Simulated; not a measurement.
## Magnetic state of AlV3 from several starts

Aim: find out whether AlV3 carries moments, and which collinear order costs least.

Program: an electronic-structure code. Level of theory: PBEsol; plane-wave spin-polarised DFT, collinear, default PAW files, self-consistent single point. Results are calculated unless marked as measured.

**1. The starting structure**

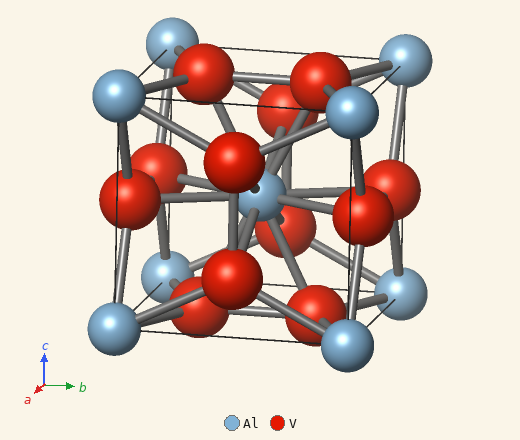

The starting structure, seen slightly off an axis (aluminium light blue, vanadium red). Some periodic images of atoms are drawn too.

Coordinates:

```cif
data_structure
_symmetry_space_group_name_H-M 'P 1'
_symmetry_Int_Tables_number 1
_cell_length_a 4.7896
_cell_length_b 4.7896
_cell_length_c 4.7896
_cell_angle_alpha 90.000
_cell_angle_beta 90.000
_cell_angle_gamma 90.000
_cell_volume 109.87
loop_
_atom_site_label
_atom_site_type_symbol
_atom_site_fract_x
_atom_site_fract_y
_atom_site_fract_z
_atom_site_occupancy
Al1 Al 0.00000 0.00000 0.00000 1
Al2 Al 0.50000 0.50000 0.50000 1
V3 V 0.25000 0.00000 0.50000 1
V4 V 0.75000 0.00000 0.50000 1
V5 V 0.00000 0.50000 0.25000 1
V6 V 0.00000 0.50000 0.75000 1
V7 V 0.50000 0.75000 0.00000 1
V8 V 0.50000 0.25000 0.00000 1
```

**2. Order 1, typed as ferro ++++++**

A self-consistent run from these starting moments shows which magnetic state they lead to.

All moments start parallel, the simplest order.

The input, input.yaml:

```yaml
crystal:
  lattice:
    - [4.7895550667, 0.0, 0.0]
    - [0.0, 4.7895550667, 0.0]
    - [0.0, 0.0, 4.7895550667]
  atoms:
    - { symbol: Al, position: [0.0, 0.0, 0.0] }
    - { symbol: Al, position: [0.5, 0.5, 0.5] }
    - { symbol: V, position: [0.25, 0.0, 0.5], spin: 1.5 }
    - { symbol: V, position: [0.75, 0.0, 0.5], spin: 1.5 }
    - { symbol: V, position: [0.0, 0.5, 0.25], spin: 1.5 }
    - { symbol: V, position: [0.0, 0.5, 0.75], spin: 1.5 }
    - { symbol: V, position: [0.5, 0.75, 0.0], spin: 1.5 }
    - { symbol: V, position: [0.5, 0.25, 0.0], spin: 1.5 }
magnetization:
  spin_polarized: true
kpoints:
  mp_grid: { grid: [10, 10, 10] }
hamiltonian:
  xc: pbesol
scf:
  occupations: { method: fermi_dirac, width: 0.1 }
checkpoint:
  write: ground.run
  compress: false
  write_wavefunctions: false
  write_every: 100000
```

Launch:

```
$ dft run input.yaml --threads 4 --pin off --max-ram 8192MiB --backend cpu --events-out ev --progress --plain --runs-dir out
```

Numbers of over 12 decimals in the logs are rounded to 6 here.

Output:

```text
Engine: dft, aarch64-unknown-linux-gnu
Pseudopotentials: kind: paw
Pseudopotential: Al, paw, valence charge 3, recommended cutoff 420 eV (normal), Al.paw
Pseudopotential: V, paw, valence charge 13, recommended cutoff 420 eV (normal), V.paw
Functional definition: PBEsol
  exchange = pbesol_x
  correlation = pbesol_c
Crystal: 8 atoms, lattice volume = 109.872 Å³
Basis set: ecut = 420 eV, 2109 PW (Γ)
Bands: 56, of which v1, the nominal top of the filled ones, is band 42 counted from 1 (41 counted from 0)
Symmetry: 48 space group operations
Space group: Pm-3n (ITA 223), of the structure as read, at distance tolerance 4.8e-5 Å
Magnetic group: BNS 223.104 (UNI 1606), of the structure as read, at distance tolerance 4.8e-5 Å
k-points: 56 of 1000
Non-local potential: Al, projectors of the file, l = 0: 2, l = 1: 2, l = 2: 1
Non-local potential: V, projectors of the file, l = 0: 3, l = 1: 2, l = 2: 3, l = 3: 1
PAW form: soft (Blöchl's): semilocal exchange-correlation on the pseudo side does not see the compensation charge
PAW frozen core: Al, regenerated for the run's functional, and the local potential with it (the file was generated under x = pbe(κ = 0.804, μ = 0.219515), c = pbe(β = 0.066725))
PAW frozen core: V, regenerated for the run's functional, and the local potential with it (the file was generated under x = pbe(κ = 0.804, μ = 0.219515), c = pbe(β = 0.066725))
PAW one-centre angular grid: Al, 110 points (default); XC on 64 Gauss nodes
PAW one-centre angular grid: V, 590 points (default); XC on 64 Gauss nodes
Initial density: superposition of atomic densities (chi_scale 0.1, normalization cell)
Starting moments: Σ|m| = 9 μB on 6 of 8 sites
Initial wavefunctions: pseudopotential atomic-orbital guess
Functional: x = pbesol(κ = 0.804, μ = 0.123457), c = pbesol(β = 0.046)
SCF iter   1: F=—  HF=-18365.930130 eV  |F-HF|=—  |Δ(HF+E_count)|=         —  Δρ=1.11e-1 (↑1.11e-1 ↓4.50e-2)  dr2=7.02e0  dr2_m=5.47e0  M=2.011 μB ∫|m|=2.246 μB  β_m=0.30  ethr=3.10e-3  ⟨swp⟩=5.8  Hψ=21337  notcnv=0
Mixer restart at iter 1: flushing history
preconditioner: auto → Kerker (q_TF=auto, 2.609 Å⁻¹)  [metal: Δε(μ)=0.001 eV  Ē_g=4.699 eV  σ=0.100 eV  W_gap=0.00  n_scr=26 (ndim 8)  ℏωp=21.3 eV  f_vac=0.000  D(μ)=9.89/eV (n_scr^D=122)]
spin=Collinear: Kerker preconditioning applied to the charge; magnetization (m = ρ↑ − ρ↓) channel mixes plain (no charge-response kernel on spin).
SCF iter   2: F=—  HF=-18361.562560 eV  |F-HF|=—  |Δ(HF+E_count)|=    4.37e0  Δρ=6.81e-2 (↑6.81e-2 ↓4.02e-2)  dr2=1.80e0  dr2_m=2.71e0  M=2.036 μB ∫|m|=2.203 μB  β_m=0.54  ethr=3.10e-3  ⟨swp⟩=2.5  Hψ=11395  notcnv=0  defer=97
SCF iter   3: F=—  HF=-18361.740229 eV  |F-HF|=—  |Δ(HF+E_count)|=   1.78e-1  Δρ=2.03e-2 (↑1.55e-2 ↓2.03e-2)  dr2=2.22e-1  dr2_m=2.94e-1  M=1.508 μB ∫|m|=1.563 μB  β_m=0.77  ethr=2.14e-3  ⟨swp⟩=2.2  Hψ=9366  notcnv=0  defer=97
SCF iter   4: F=—  HF=-18362.026537 eV  |F-HF|=—  |Δ(HF+E_count)|=   2.86e-1  Δρ=3.26e-3 (↑2.87e-3 ↓3.26e-3)  dr2=1.17e-2  dr2_m=7.54e-3  M=0.698 μB ∫|m|=0.706 μB  β_m=0.88  ethr=2.64e-4  ⟨swp⟩=2.5  Hψ=10443  notcnv=0  defer=9
SCF iter   5: F=—  HF=-18362.044125 eV  |F-HF|=—  |Δ(HF+E_count)|=   1.76e-2  Δρ=2.50e-3 (↑2.50e-3 ↓9.77e-4)  dr2=6.75e-3  dr2_m=1.86e-3  M=0.391 μB ∫|m|=0.392 μB  β_m=0.94  ethr=1.40e-5  ⟨swp⟩=2.0  Hψ=10330  notcnv=0
SCF iter   6: F=—  HF=-18362.050873 eV  |F-HF|=—  |Δ(HF+E_count)|=   6.75e-3  Δρ=1.10e-3 (↑1.10e-3 ↓8.69e-4)  dr2=1.56e-4  dr2_m=9.62e-4  M=0.255 μB ∫|m|=0.256 μB  β_m=0.97  ethr=8.04e-6  ⟨swp⟩=2.0  Hψ=8339  notcnv=0
SCF iter   7: F=—  HF=-18362.051167 eV  |F-HF|=—  |Δ(HF+E_count)|=   2.94e-4  Δρ=4.27e-4 (↑4.27e-4 ↓3.97e-4)  dr2=7.54e-5  dr2_m=1.62e-4  M=0.121 μB ∫|m|=0.121 μB  β_m=0.99  ethr=1.86e-7  ⟨swp⟩=2.3  Hψ=10941  notcnv=0
SCF iter   8: F=—  HF=-18362.051235 eV  |F-HF|=—  |Δ(HF+E_count)|=   6.77e-5  Δρ=1.09e-4 (↑1.09e-4 ↓8.30e-5)  dr2=3.56e-5  dr2_m=2.89e-7  M=0.005 μB ∫|m|=0.005 μB  β_m=0.99  ethr=8.97e-8  ⟨swp⟩=2.1  Hψ=10944  notcnv=0
SCF iter   9: F=—  HF=-18362.051226 eV  |F-HF|=—  |Δ(HF+E_count)|=   9.15e-6  Δρ=7.25e-5 (↑5.91e-5 ↓7.25e-5)  dr2=3.18e-7  dr2_m=4.28e-6  M=0.015 μB ∫|m|=0.015 μB  β_m=1.00  ethr=4.24e-8  ⟨swp⟩=2.1  Hψ=8718  notcnv=0
SCF iter  10: F=—  HF=-18362.051226 eV  |F-HF|=—  |Δ(HF+E_count)|=   7.93e-7  Δρ=9.09e-6 (↑9.09e-6 ↓6.90e-6)  dr2=2.03e-8  dr2_m=5.70e-8  M=-0.002 μB ∫|m|=0.002 μB  β_m=1.00  ethr=3.79e-10  ⟨swp⟩=2.1  Hψ=11397  notcnv=0
SCF iter  11: F=—  HF=-18362.051226 eV  |F-HF|=—  |Δ(HF+E_count)|=   3.09e-8  Δρ=2.80e-6 (↑2.80e-6 ↓1.98e-6)  dr2=1.67e-9  dr2_m=5.53e-9  M=-0.001 μB ∫|m|=0.001 μB  β_m=1.00  ethr=2.42e-11  ⟨swp⟩=2.0  Hψ=9907  notcnv=0
SCF iter  12: F=—  HF=-18362.051226 eV  |F-HF|=—  |Δ(HF+E_count)|=   2.28e-9  Δρ=2.90e-7 (↑1.43e-7 ↓2.90e-7)  dr2=5.60e-11  dr2_m=3.37e-11  M=-0.000 μB ∫|m|=0.000 μB  β_m=1.00  ethr=1.99e-12  ⟨swp⟩=2.3  Hψ=10938  notcnv=0
SCF iter  13: F=-18362.051226 eV  HF=-18362.051226 eV  |F-HF|=0.00e0  |Δ(HF+E_count)|=  4.00e-11  Δρ=3.53e-8 (↑3.45e-8 ↓3.53e-8)  dr2=2.24e-12  dr2_m=5.62e-14  M=-0.000 μB ∫|m|=0.000 μB  ethr=1.00e-12  ⟨swp⟩=1.0  Hψ=13031  notcnv=0
SCF 1 converged in 13 iterations: F = -18362.051226 eV  dr2 = 2.24e-12
  greatest PAW one-centre occupation: 1.000 electrons in one spin orbital (limit 2), on the V atom at site 7 (counted from 0), in its partial waves of l = 0
WARN: the starting moments were not kept: the SCF closed with an absolute magnetisation of 4.6e-6 μB, where they sum to 9 μB in size (6 sites). That is at most 0.1 of that sum. Measured as dr2_m measures the in/out step, that magnetisation stands 1.7e-12 eV from none, at or under the dr2_threshold of 1.0e-7 eV: it is no larger than a step whose dr2_m would equal this threshold. The system may hold no moment; this SCF [...]
SCF converged after 13 iterations
Magnetization: -0.0000 μB (42.0000 up, 42.0000 down)
Absolute magnetization: 0.0000 μB (∫|ρ↑−ρ↓|, with the PAW one-centre terms)
Spin contamination: 0.0000 ħ² per cell (⟨S²⟩ above its minimum at these occupations)
Per-site moments (μB) at R_I (Å): [(-1.1849059634318173e-8, 1.104445), (-1.1849059796655222e-8, 1.104445), (-5.412669141989524e-7, 0.987846), (-5.412669140995118e-7, 0.987846), (-5.41266914193296e-7, 0.987846), (-5.41266914158265e-7, 0.987846), (-5.412669141166409e-7, 0.987846), (-5.412669141157691e-7, 0.987846)]
Free energy (F): -18362.051226 eV
Harris-Foulkes:  -18362.051226 eV  (|F-HF|=0.00e0)
Internal energy: -18361.593040 eV  (E = F + TS)
E sigma→0 (E₀):  -18361.822133 eV
Entropy (-TS):   -0.458187 eV (-57.273 meV/atom)
Fermi energy:    14.268824 eV
--- Per-component energies (eV) ---
  E_band       = -983.875305
  E_kinetic    = 2066.870564
  E_local      = -6630.719411  (includes V_loc(G=0)·N_el)
  E_nonlocal   = -240.391578
  E_hartree    = 3031.473008
  E_xc         = -856.880432
  E_vxc        = -1048.858008  (∫ρ·V_xc dr)
  E_paw        = -7429.825741  (= ΣΔE_a)
  E_vpaw       = -1193.724391  (= ΣTr[D̂ρ^β])
  E_aug_tail   = 0.001514  (compensation charges beyond the density's cutoff)
  E_ewald      = -8303.057317
  E_core_change = 0.936353  (= ΣΔE_core)
  E_smearing   = -0.458187  (= −TS)
  E_closure    = 0.000000  (closes the sum)
  Σ components = -18362.051226   (vs F -18362.051226, Δ=0.00e0)
```

Run time: 14 s. Hardware: 4 threads of Arm Neoverse V2, shared host; peak memory 0.78 GiB; 54 s of CPU time.

The column dr2 measures how far the density is from self-consistency, as an energy; F and HF (Harris–Foulkes) agree once it is small.

The site moment vanishes on all atoms.

The run ends non-magnetic by the rule used here (no moment over 0.15 μB; the largest is 0.000).

**3. Start 2: antiferro +−+−+−**

Opposed moments come next; the k mesh has the same density, so that energies compare.

input.yaml, the sections that differ from step 2:

```yaml
crystal:
  lattice:
    - [4.7895550667, 0.0, 0.0]
    - [0.0, 4.7895550667, 0.0]
    - [0.0, 0.0, 4.7895550667]
  atoms:
    - { symbol: Al, position: [0.0, 0.0, 0.0] }
    - { symbol: Al, position: [0.5, 0.5, 0.5] }
    - { symbol: V, position: [0.25, 0.0, 0.5], spin: 1.5 }
    - { symbol: V, position: [0.75, 0.0, 0.5], spin: -1.5 }
    - { symbol: V, position: [0.0, 0.5, 0.25], spin: 1.5 }
    - { symbol: V, position: [0.0, 0.5, 0.75], spin: -1.5 }
    - { symbol: V, position: [0.5, 0.75, 0.0], spin: 1.5 }
    - { symbol: V, position: [0.5, 0.25, 0.0], spin: -1.5 }
output:
  write_density: true
  write_potential: true
  elf: true
  volumetric_format: npy
# magnetization, kpoints, hamiltonian, scf, checkpoint: as in step 2
```

Output:

```text
[...]
Crystal: 8 atoms, lattice volume = 109.872 Å³
Basis set: ecut = 420 eV, 2109 PW (Γ)
Bands: 56, of which v1, the nominal top of the filled ones, is band 42 counted from 1 (41 counted from 0)
Symmetry: 6 space group operations
[...]
k-points: 116 of 1000 (time reversal used)
[...]
Starting moments: Σ|m| = 9 μB on 6 of 8 sites
Starting magnetic order: antiferromagnet; an inversion exchanges its spin sublattices: spin-degenerate at every k-point
[...]
SCF iter   1: F=—  HF=-18366.127908 eV  |F-HF|=—  |Δ(HF+E_count)|=         —  Δρ=8.49e-2 (↑8.49e-2 ↓8.49e-2)  dr2=7.30e0  dr2_m=5.42e0  M=-0.000 μB ∫|m|=2.076 μB  β_m=0.30  ethr=3.10e-3  ⟨swp⟩=5.8  Hψ=45753  notcnv=0
[...]
SCF iter  12: F=-18362.051226 eV  HF=-18362.051226 eV  |F-HF|=2.02e-9  |Δ(HF+E_count)|=   1.04e-8  Δρ=8.23e-7 (↑8.23e-7 ↓8.23e-7)  dr2=2.44e-9  dr2_m=5.92e-12  M=0.000 μB ∫|m|=0.000 μB  ethr=8.41e-12  ⟨swp⟩=3.2  Hψ=41396  notcnv=0
SCF 1 converged in 12 iterations: F = -18362.051226 eV  dr2 = 2.44e-9
[...]
SCF converged after 12 iterations
Magnetization: 0.0000 μB (42.0000 up, 42.0000 down)
Absolute magnetization: 0.0000 μB (∫|ρ↑−ρ↓|, with the PAW one-centre terms)
[...]
Per-site moments (μB) at R_I (Å): [(2.0475874298086246e-9, 1.104445), (2.047586770593518e-9, 1.104445), (-1.948281535904464e-6, 0.987846), (2.0382045152894237e-6, 0.987846), (-1.9482815359453736e-6, 0.987846), (2.0382045153573698e-6, 0.987846), (-1.948281535933261e-6, 0.987846), (2.0382045151922894e-6, 0.987846)]
Free energy (F): -18362.051226 eV
[...]
Internal energy: -18361.593039 eV  (E = F + TS)
E sigma→0 (E₀):  -18361.822133 eV
Entropy (-TS):   -0.458187 eV (-57.273 meV/atom)
Fermi energy:    14.268814 eV
[...]
--- Band table (eV; the first three rows and the last of 232) ---
  k-point 0 ↑: bands = [... 38 lower, 13.4592, 13.8000, 13.8000, 13.8000, 14.2792, 14.2792, 16.1748, 16.1748, ... 10 higher]
  k-point 1 ↑: bands = [... 38 lower, 13.4731, 13.8003, 13.8383, 13.8383, 14.2997, 14.3147, 16.0987, 16.1468, ... 10 higher]
  k-point 2 ↑: bands = [... 38 lower, 13.5125, 13.7979, 13.9067, 13.9067, 14.3263, 14.3958, 15.8517, 16.0818, ... 10 higher]
  k-point 115 ↓: bands = [... 38 lower, 14.3332, 14.3332, 14.3332, 14.3332, 14.4185, 14.4185, 14.4185, 14.4185, ... 10 higher]
```

Wall time 2.8 min (4 threads); peak memory 1.6 GiB; 11 min of CPU time.

The site moment vanishes on all atoms.

The run ends non-magnetic by the rule used here (no moment over 0.15 μB; the largest is 0.000).

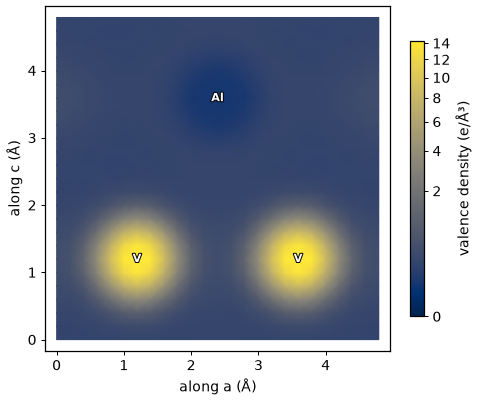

Valence density in the ac plane at fractional y = 0.000, with atoms of Al and V within 0.2 Å of it. It is the smooth field of the valence electrons, not physical close to the nuclei. The map starts off the cell's origin, so that atoms lie inside it. The colour scale is stretched toward low values.

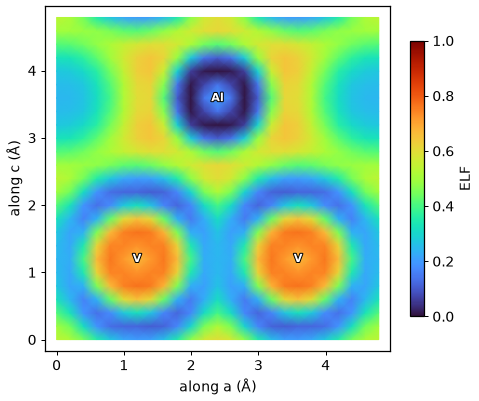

ELF in the ac plane at fractional y = 0.000, with atoms of Al and V within 0.2 Å of it. It is the smooth field of the valence electrons, not physical close to the nuclei. The map starts off the cell's origin, so that atoms lie inside it.

**4. Outcome**

| Item | Value |
| --- | --- |
| lowest state found | non-magnetic |
| starts that kept a moment | 0 of 2 |

What this shows: None of the 2 starts keeps a moment, so these runs find no magnetism at this level; orders in larger cells may still exist. The runs' energies spread over under 0.001 meV an atom.

To bear in mind: Only free energies at a smearing of 0.1 eV are compared; with states at the Fermi level the differences shift at zero width. Only 1 distinct end states were reached, which is no proof of the ground state: further patterns and wavevectors are not in the ranking. The cell is a computed entry of a database, at its computed volume; whether it is the phase that this substance takes at low temperature was not checked, so the results belong to this structure alone.

[Logs and program files are shortened in this print: banners, set-up blocks, solver, clock and traceback lines can be left out without a mark of their own.]

[Logs are printed without paths, hosts, clocks, repeated set-up lines and the standing remarks that a program may print on its own settings, such as how far it seeks lower states.]

[Hosts, paths, dates, database ids (printed as entryN), source tags and the programs' standing remarks are cut or masked in the printed files.]

[Where a cell is said to come from a database of computed structures, the database is the Materials Project.]
